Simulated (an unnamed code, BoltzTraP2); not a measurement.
# How the level of theory moves the band edges of PbO (Litharge)

Aim: how much do the gap and the masses of PbO (Litharge) depend on the level of theory, and what does each level cost?

Method: DFT LDA, scalar-relativistic, plane waves, PAW, in the first sound run; inputs show where later runs differ, in the unnamed code.

The database entry behind the starting cell differs from later determinations by our own check (an axis about 0.4 % long against later determinations), so it need not match the best structure at ambient conditions.

## (1) The starting structure

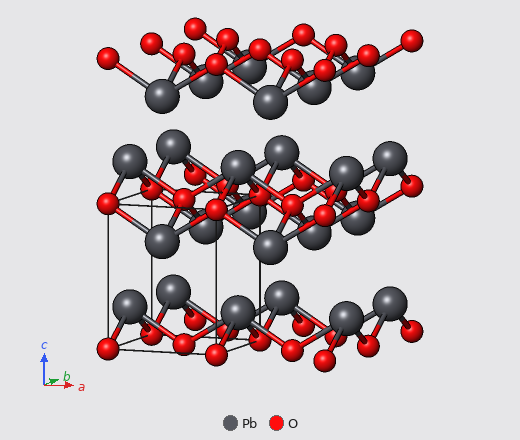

The starting structure, seen slightly off an axis (lead dark grey, oxygen red). 2×2×2 cells are drawn. Some periodic images of atoms are drawn too.

As a file:

```cif
data_structure
_symmetry_space_group_name_H-M 'P4/nmm:1'
_symmetry_Int_Tables_number 129
_cell_length_a 3.9900
_cell_length_b 3.9900
_cell_length_c 5.0100
_cell_angle_alpha 90.000
_cell_angle_beta 90.000
_cell_angle_gamma 90.000
_cell_volume 79.76
loop_
_atom_site_label
_atom_site_type_symbol
_atom_site_symmetry_multiplicity
_atom_site_Wyckoff_symbol
_atom_site_fract_x
_atom_site_fract_y
_atom_site_fract_z
_atom_site_occupancy
Pb1 Pb 2 c 0.00000 0.50000 0.24000 1
O1 O 2 a 0.00000 0.00000 0.00000 1
```

## (2) Run at the given cell

The cell keeps its given size, so that the results do not carry the functional's error in volume. The ions relax in it.

The input, input.yaml:

```yaml
crystal:
  lattice:
    - [3.99, 0.0, 0.0]
    - [0.0, 3.99, 0.0]
    - [0.0, 0.0, 5.01]
  atoms:
    - { symbol: Pb, position: [0.0, 0.5, 0.24] }
    - { symbol: Pb, position: [0.5, 0.0, 0.76] }
    - { symbol: O, position: [0.0, 0.0, 0.0] }
    - { symbol: O, position: [0.5, 0.5, 0.0] }
kpoints:
  mp_grid: { grid: [8, 8, 6] }
hamiltonian:
  xc: lda
scf:
  occupations: { method: gaussian, width: 0.02 }
output:
  forces: true
  stress: true
  eigenvalues: true
  populations: true
relax:
  adjacent_minimum: "off"
  f_tol: 0.001
  max_steps: 60
```

Launch:

```
$ dft run input.yaml --threads 4 --pin off --max-ram 9216MiB --backend cpu --events-out ev --progress --plain --runs-dir out
```

Numbers of over 12 decimals in the logs are rounded to 6 here.

The log of the run:

```text
[...]
F+E_penalty+E_count = -24314.55635306 eV   max|allowed force component| = 2.172e-4 eV/Å
  atoms:
    - { symbol: Pb, position: [0, 0.5, 0.232423] }
    - { symbol: Pb, position: [0.5, 0, 0.767577] }
    - { symbol: O, position: [0, 0, 0.0] }
    - { symbol: O, position: [0.5, 0.5, 0.0] }
--- Löwdin populations: 4 sites ---
  site symbol       q [e]
     0     Pb     13.2039
     1     Pb     13.2039
     2      O      6.7192
     3      O      6.7192
  spilling = 0.003841 (of n_electrons = 40.000000)
[key lines of the parts left out:]
SCF converged after 3 iterations
Free energy (F): -24314.556353 eV
Fermi energy:    8.705644 eV
P = ⅓ Tr σ = -1.6239 GPa (-16.239 kbar)
```

It took 7 s on 4 threads of Arm Neoverse V2, shared host; peak memory 0.42 GiB.

Step by step:

| step | energy less that of the first step (eV) | largest force component (eV/Å) |
| --- | --- | --- |
| 1 | 0.0000 | 0.6050 |
| 2 | 0.0208 | 0.8502 |
| 3 | -0.0230 | 0.0240 |
| 4 | -0.0231 | 0.0002 |
| 5 | -0.0231 | 0.0002 |

Relaxation step 2 was tried and not accepted.

The run keeps the 16 symmetry operations that it works with, so distortions that break them were not tested.

The atoms that moved most (Å):

| atom | dx | dy | dz | length |
| --- | --- | --- | --- | --- |
| Pb2 | 0.000 | 0.000 | 0.038 | 0.038 |
| Pb1 | 0.000 | 0.000 | -0.038 | 0.038 |

Numbers from this step:

```
free energy                         : -24314.5564 eV
pressure                            : -1.624 GPa
energy per atom                     : -6078.6391 eV
volume per atom                     : 19.94 Å³
VBM k                               : 0, 0.125, 0
CBM k                               : -0.5, -0.5, 0
gap on the ground-state mesh        : 1.286 eV
direct gap on the ground-state mesh : 2.184 eV
```

The relaxation ends 5.8 meV an atom lower, with a largest force component of 2.2e-4 eV/Å.

## (3) Curvature at the band edges

The curvature is taken from levels at small steps around each extremum, in 13 directions and at two step lengths.

The input, input.yaml:

```yaml
crystal:
  lattice:
    - [3.99, 0.0, 0.0]
    - [0.0, 3.99, 0.0]
    - [0.0, 0.0, 5.01]
  atoms:
    - { symbol: Pb, position: [0.0, 0.5, 0.2324226733] }
    - { symbol: Pb, position: [0.5, 0.0, 0.7675773267] }
    - { symbol: O, position: [0.0, 0.0, 0.0] }
    - { symbol: O, position: [0.5, 0.5, 0.0] }
kpoints:
  mp_grid: { grid: [8, 8, 6] }
hamiltonian:
  xc: lda
scf:
  occupations: { method: gaussian, width: 0.01 }
  n_extra_bands: 10
output:
  eigenvalues: true
  eigenstates:
    kpoints:
      - [-0.5, -0.5, 0.0]
      - [-0.494919774, -0.5, 0.0]
      - [-0.5, -0.494919774, 0.0]
      - [-0.5, -0.5, 0.00637893]
      - [-0.496407738, -0.496407738, 0.0]
      - [-0.496407738, -0.503592262, 0.0]
      - [-0.496407738, -0.5, 0.004510585]
      - [-0.496407738, -0.5, -0.004510585]
      [... 151 more points cut here ...]
checkpoint:
  read: start.run
  write: ck
  compress: false
  write_wavefunctions: false
  write_every: 100000
```

The log of the run:

```text
[...]
Crystal: 4 atoms, lattice volume = 79.760 Å³
Basis set: ecut = 420 eV, 1569 PW (Γ)
Bands: 30, of which v1, the nominal top of the filled ones, is band 20 counted from 1 (19 counted from 0)
Symmetry: 16 space group operations
[...]
k-points: 60 of 384
[...]
--- Band table (eV; the first three rows and the last of 60) ---
  k-point 0: bands = [... 16 lower, 6.3300, 6.3300, 6.3752, 8.0345, 10.3449, 13.3220, 13.7701, 13.7701, ... 6 higher]
  k-point 1: bands = [... 16 lower, 6.3244, 6.3244, 6.3642, 7.9172, 10.1014, 13.0571, 13.0571, 13.2093, ... 6 higher]
  k-point 2: bands = [... 16 lower, 6.3112, 6.3112, 6.3435, 7.5245, 9.8356, 12.3569, 12.3569, 12.5922, ... 6 higher]
  k-point 59: bands = [... 16 lower, 5.8842, 5.8842, 6.9822, 6.9822, 11.6038, 11.6038, 12.7498, 12.7498, ... 6 higher]
[key lines of the parts left out:]
SCF converged after 2 iterations
Free energy (F): -24314.556353 eV
Fermi energy:    8.705563 eV
```

Run time: 4.7 s. Hardware: 4 threads; peak memory 0.44 GiB; 18 s of CPU time.

Numbers from this step:

| Item | Value |
| --- | --- |
| gap | 1.286 eV |
| least direct gap at the extrema | 2.364 eV |

Principal masses from central differences at 0.008 and 0.03 1/Å; none where several bands meet, where no mass tensor could be fitted or where the gap at the point is too small for a parabola. Band extrema:

| band | point | k1 | k2 | k3 | valleys in the zone | degeneracy | E - E_VBM (eV) | direct gap there (eV) | m1 (m_e) | m2 (m_e) | m3 (m_e) | DOS mass of one valley (m_e) | conductivity mass (m_e) | non-parabolicity (1/eV) |
| --- | --- | --- | --- | --- | --- | --- | --- | --- | --- | --- | --- | --- | --- | --- |
| conduction | M | -0.5 | -0.5 | 0 | 1 | 2 | 1.286 | 2.364 | - | - | - | - | - | - |
| conduction | Z | 0 | 0 | -0.5 | 1 | 1 | 1.731 | 2.568 | 0.359 | 0.359 | 9.75 | 1.08 | 0.528 | - |
| valence | Γ-X 0.26 | 0 | 0.1303 | 0 | 4 | 1 | 0 | 2.749 | - | - | - | - | - | - |

The refined gap is 1.286 eV, within a few meV of the value on the ground-state mesh. Spin–orbit coupling is left out, and with these heavy atoms it can move the edges and change the masses.

## (4) Ground state, PBE

This step: DFT PBE, scalar-relativistic, plane waves, PAW (unnamed code).

input.yaml, the sections that differ from step 3:

```yaml
hamiltonian:
  xc: pbe
scf:
  occupations: { method: gaussian, width: 0.01 }
output:
  forces: true
  stress: true
  eigenvalues: true
  populations: true
  write_density: true
  write_potential: true
  elf: true
  volumetric_format: npy
# crystal, kpoints: as in step 3
# checkpoint: removed
```

The log of the run:

```text
[...]
Crystal: 4 atoms, lattice volume = 79.760 Å³
Basis set: ecut = 420 eV, 1569 PW (Γ), exchange–correlation on 54×54×72 points (8 copies of the dense FFT grid, shifted against one another)
Bands: 24, of which v1, the nominal top of the filled ones, is band 20 counted from 1 (19 counted from 0)
Symmetry: 16 space group operations
[...]
k-points: 60 of 384
[...]
k-point 2: bands = [... 16 lower, 6.7296, 6.7296, 6.7482, 7.9343, 10.4136, 12.8642, 12.8642, 13.0917]
  k-point 59: bands = [... 16 lower, 6.3277, 6.3277, 7.3886, 7.3886, 12.0590, 12.0590, 13.2607, 13.2607]
--- Löwdin populations: 4 sites ---
  site symbol       q [e]
     0     Pb     13.1742
     1     Pb     13.1742
     2      O      6.7502
     3      O      6.7502
  spilling = 0.003776 (of n_electrons = 40.000000)
[key lines of the parts left out:]
SCF converged after 6 iterations
Free energy (F): -24947.047423 eV
Fermi energy:    9.162978 eV
P = ⅓ Tr σ = 5.0401 GPa (50.401 kbar)
```

It took 1.9 s on 4 threads; peak memory 0.42 GiB; 7.1 s of CPU time.

This step gave:

- free energy: -24947.0474 eV
- pressure: 5.040 GPa
- energy per atom: -6236.7619 eV
- gap on the ground-state mesh: 1.324 eV
- direct gap on the ground-state mesh: 2.281 eV

For the gap on the ground-state mesh, step 3 gave 1.29 eV; this run, with PBE and other band count, gives 1.32 eV.

## (5) Curvature at the band edges, PBE

Against step 3, at the same geometry, the functional changes.

input.yaml, the sections that differ from step 4:

```yaml
scf:
  occupations: { method: gaussian, width: 0.01 }
  n_extra_bands: 10
output:
  eigenvalues: true
  eigenstates:
    kpoints:
      - [-0.5, -0.5, 0.0]
      - [-0.494919774, -0.5, 0.0]
      - [-0.5, -0.494919774, 0.0]
      - [-0.5, -0.5, 0.00637893]
      - [-0.496407738, -0.496407738, 0.0]
      - [-0.496407738, -0.503592262, 0.0]
      - [-0.496407738, -0.5, 0.004510585]
      - [-0.496407738, -0.5, -0.004510585]
      [... 151 more points cut here ...]
checkpoint:
  read: start.run
  write: ck
  compress: false
  write_wavefunctions: false
  write_every: 100000
# crystal, kpoints, hamiltonian: as in step 4
```

Total energies of two functionals don't compare.

The log of the run:

```text
Warning: checkpoint.read: basis.xc_grid differs: saved 2, current 1 (points along each axis for each point of the dense box; where the key is left out runs that use forces, runs that use the stress, dielectric runs by a finite field, finite-displacement phonons, runs of phonons.displacement_patterns under a GGA or a meta-GGA, phonons by method: dfpt, dielectric runs by the response, runs on support functions, runs on [...]
[...]
--- Band table (eV; the first three rows and the last of 60) ---
  k-point 0: bands = [... 16 lower, 6.7477, 6.7477, 6.7792, 8.4829, 10.8459, 13.9029, 14.2399, 14.2399, ... 6 higher]
  k-point 1: bands = [... 16 lower, 6.7423, 6.7423, 6.7685, 8.3510, 10.6324, 13.5560, 13.5560, 13.7476, ... 6 higher]
  k-point 2: bands = [... 16 lower, 6.7296, 6.7296, 6.7482, 7.9344, 10.4136, 12.8643, 12.8643, 13.0917, ... 6 higher]
  k-point 59: bands = [... 16 lower, 6.3278, 6.3278, 7.3886, 7.3886, 12.0591, 12.0591, 13.2607, 13.2607, ... 6 higher]
[key lines of the parts left out:]
SCF converged after 2 iterations
Free energy (F): -24947.047458 eV
Fermi energy:    9.163020 eV
```

The job ended after 4.7 s (4 threads; peak memory 0.43 GiB; 18 s of CPU time).

This step gave:

```
free energy                     : -24947.0475 eV
gap                             : 1.322 eV
least direct gap at the extrema : 2.434 eV
```

Principal masses from central differences at 0.008 and 0.03 1/Å; none where several bands meet, where no mass tensor could be fitted or where the gap at the point is too small for a parabola. Band extrema:

| band | point | k1 | k2 | k3 | valleys in the zone | degeneracy | E - E_VBM (eV) | direct gap there (eV) | m1 (m_e) | m2 (m_e) | m3 (m_e) | DOS mass of one valley (m_e) | conductivity mass (m_e) | non-parabolicity (1/eV) |
| --- | --- | --- | --- | --- | --- | --- | --- | --- | --- | --- | --- | --- | --- | --- |
| conduction | M | -0.5 | -0.5 | 0 | 1 | 2 | 1.322 | 2.434 | - | - | - | - | - | - |
| conduction | Z | 0 | 0 | -0.5 | 1 | 1 | 1.888 | 2.764 | - | - | - | - | - | - |
| valence | Γ-M 0.17 | 0.0848 | 0.0848 | 0 | 4 | 1 | 0 | 2.741 | 1.41 | 2.24 | 28.8 | 4.5 | 2.53 | - |

The gap goes from 1.29 eV at the first level to 1.32 eV.

## (6) Self-consistent run, PBEsol

The same cell under PBEsol, so that only the level of theory changes.

This step: DFT PBEsol, scalar-relativistic, plane waves, PAW (unnamed code).

input.yaml, the sections that differ from step 5:

```yaml
hamiltonian:
  xc: pbesol
scf:
  occupations: { method: gaussian, width: 0.01 }
output:
  forces: true
  stress: true
  eigenvalues: true
  populations: true
  write_density: true
  write_potential: true
  elf: true
  volumetric_format: npy
# crystal, kpoints: as in step 5
# checkpoint: removed
```

The log of the run:

```text
[...]
Crystal: 4 atoms, lattice volume = 79.760 Å³
Basis set: ecut = 420 eV, 1569 PW (Γ), exchange–correlation on 54×54×72 points (8 copies of the dense FFT grid, shifted against one another)
Bands: 24, of which v1, the nominal top of the filled ones, is band 20 counted from 1 (19 counted from 0)
Symmetry: 16 space group operations
[...]
k-points: 60 of 384
[...]
k-point 2: bands = [... 16 lower, 6.5462, 6.5462, 6.5703, 7.7640, 10.1305, 12.6382, 12.6382, 12.8538]
  k-point 59: bands = [... 16 lower, 6.1397, 6.1397, 7.2142, 7.2142, 11.8459, 11.8459, 13.0129, 13.0129]
--- Löwdin populations: 4 sites ---
  site symbol       q [e]
     0     Pb     13.1934
     1     Pb     13.1934
     2      O      6.7290
     3      O      6.7290
  spilling = 0.003880 (of n_electrons = 40.000000)
[key lines of the parts left out:]
SCF converged after 7 iterations
Free energy (F): -24630.903667 eV
Fermi energy:    8.954450 eV
P = ⅓ Tr σ = 1.1254 GPa (11.254 kbar)
```

The job ended after 2.1 s (4 threads; peak memory 0.41 GiB; 7.6 s of CPU time).

Numbers from this step:

| Property | Result |
| --- | --- |
| free energy | -24630.9037 eV |
| pressure | 1.125 GPa |
| energy per atom | -6157.7259 eV |
| gap on the ground-state mesh | 1.263 eV |
| direct gap on the ground-state mesh | 2.196 eV |

Against step 4 (now PBEsol), the gap on the ground-state mesh goes from 1.32 to 1.26 eV, the pressure goes from 5.04 GPa to 1.13 GPa and the direct gap on the ground-state mesh goes from 2.28 eV to 2.20 eV.

## (7) Curvature at the band edges, PBEsol

Against step 5, at the same geometry, the functional changes.

input.yaml, the sections that differ from step 6:

```yaml
scf:
  occupations: { method: gaussian, width: 0.01 }
  n_extra_bands: 10
output:
  eigenvalues: true
  eigenstates:
    kpoints:
      - [-0.5, -0.5, 0.0]
      - [-0.494919774, -0.5, 0.0]
      - [-0.5, -0.494919774, 0.0]
      - [-0.5, -0.5, 0.00637893]
      - [-0.496407738, -0.496407738, 0.0]
      - [-0.496407738, -0.503592262, 0.0]
      - [-0.496407738, -0.5, 0.004510585]
      - [-0.496407738, -0.5, -0.004510585]
      [... 151 more points cut here ...]
checkpoint:
  read: start.run
  write: ck
  compress: false
  write_wavefunctions: false
  write_every: 100000
# crystal, kpoints, hamiltonian: as in step 6
```

The log of the run:

```text
[...]
Crystal: 4 atoms, lattice volume = 79.760 Å³
Basis set: ecut = 420 eV, 1569 PW (Γ)
Bands: 30, of which v1, the nominal top of the filled ones, is band 20 counted from 1 (19 counted from 0)
Symmetry: 16 space group operations
[...]
k-points: 60 of 384
[...]
--- Band table (eV; the first three rows and the last of 60) ---
  k-point 0: bands = [... 16 lower, 6.5646, 6.5646, 6.6023, 8.2983, 10.5991, 13.6310, 14.0413, 14.0413, ... 6 higher]
  k-point 1: bands = [... 16 lower, 6.5591, 6.5591, 6.5913, 8.1733, 10.3694, 13.3373, 13.3373, 13.5017, ... 6 higher]
  k-point 2: bands = [... 16 lower, 6.5462, 6.5462, 6.5703, 7.7640, 10.1305, 12.6382, 12.6382, 12.8538, ... 6 higher]
  k-point 59: bands = [... 16 lower, 6.1397, 6.1397, 7.2142, 7.2142, 11.8459, 11.8459, 13.0129, 13.0129, ... 6 higher]
[key lines of the parts left out:]
SCF converged after 2 iterations
Free energy (F): -24630.903685 eV
Fermi energy:    8.954454 eV
```

Elapsed: 4.5 s, on 4 threads; peak memory 0.44 GiB; 17 s of CPU time.

This step gave:

```yaml
gap: 1.260 eV
least_direct_gap_at_the_extrema: 2.369 eV
```

Principal masses from central differences at 0.008 and 0.03 1/Å; none where several bands meet, where no mass tensor could be fitted or where the gap at the point is too small for a parabola. Band extrema:

| band | point | k1 | k2 | k3 | valleys in the zone | degeneracy | E - E_VBM (eV) | direct gap there (eV) | m1 (m_e) | m2 (m_e) | m3 (m_e) | DOS mass of one valley (m_e) | conductivity mass (m_e) | non-parabolicity (1/eV) |
| --- | --- | --- | --- | --- | --- | --- | --- | --- | --- | --- | --- | --- | --- | --- |
| conduction | M | -0.5 | -0.5 | 0 | 1 | 2 | 1.26 | 2.369 | - | - | - | - | - | - |
| conduction | Z | 0 | 0 | -0.5 | 1 | 1 | 1.776 | 2.645 | - | - | - | - | - | - |
| valence | Γ-M 0.19 | 0.0946 | 0.0946 | 0 | 4 | 1 | 0 | 2.763 | 1.47 | 1.77 | 14.9 | 3.38 | 2.29 | - |

The gap goes from 1.29 eV at the first level to 1.26 eV.

## (8) Ground state, r2SCAN

The same cell under r2SCAN, with the cutoff that its files recommend.

This step: DFT r2SCAN, scalar-relativistic, plane waves, PAW (unnamed code).

input.yaml, the sections that differ from step 7:

```yaml
hamiltonian:
  xc: r2scan
scf:
  occupations: { method: gaussian, width: 0.01 }
output:
  forces: true
  stress: true
  eigenvalues: true
  populations: true
  write_density: true
  write_potential: true
  elf: true
  volumetric_format: npy
# crystal, kpoints: as in step 7
# checkpoint: removed
```

The log of the run:

```text
[...]
Crystal: 4 atoms, lattice volume = 79.760 Å³
Basis set: ecut = 500 eV, 2051 PW (Γ), exchange–correlation on 120×120×160 points (64 copies of the dense FFT grid, shifted against one another)
Bands: 24, of which v1, the nominal top of the filled ones, is band 20 counted from 1 (19 counted from 0)
Symmetry: 16 space group operations
[...]
k-points: 60 of 384
[...]
k-point 2: bands = [... 16 lower, 6.3658, 6.3658, 6.3796, 7.6500, 10.5441, 13.0013, 13.0013, 13.1323]
  k-point 59: bands = [... 16 lower, 5.9910, 5.9910, 7.0346, 7.0346, 12.1576, 12.1576, 13.4774, 13.4774]
--- Löwdin populations: 4 sites ---
  site symbol       q [e]
     0     Pb     13.1248
     1     Pb     13.1248
     2      O      6.7956
     3      O      6.7956
  spilling = 0.003979 (of n_electrons = 40.000000)
[key lines of the parts left out:]
SCF converged after 7 iterations
Free energy (F): -24978.647498 eV
Fermi energy:    9.078626 eV
P = ⅓ Tr σ = 1.7847 GPa (17.847 kbar)
```

Wall time 4.5 s (4 threads); peak memory 0.59 GiB; 17 s of CPU time.

Numbers from this step:

```
free energy                         : -24978.6475 eV
pressure                            : 1.785 GPa
energy per atom                     : -6244.6619 eV
gap on the ground-state mesh        : 1.651 eV
direct gap on the ground-state mesh : 2.688 eV
```

Against step 6 (now r2SCAN and cutoff 500 eV), the gap on the ground-state mesh goes from 1.26 to 1.65 eV, the pressure goes from 1.13 GPa to 1.78 GPa and the direct gap on the ground-state mesh goes from 2.20 eV to 2.69 eV. The first move goes the expected way: in the generalised Kohn-Sham scheme the meta-GGA's τ-dependent potential widens gaps.

(Part 1 of 2 ends here.)

[Launcher and loader lines and one remark on files are left out of these logs.]

[Logs are printed without paths, hosts, clocks, repeated set-up lines and the standing remarks that a program may print on its own settings, such as how far it seeks lower states.]

[Hosts, paths, dates, database ids (printed as entryN), source tags and the programs' standing remarks are cut or masked in the printed files.]
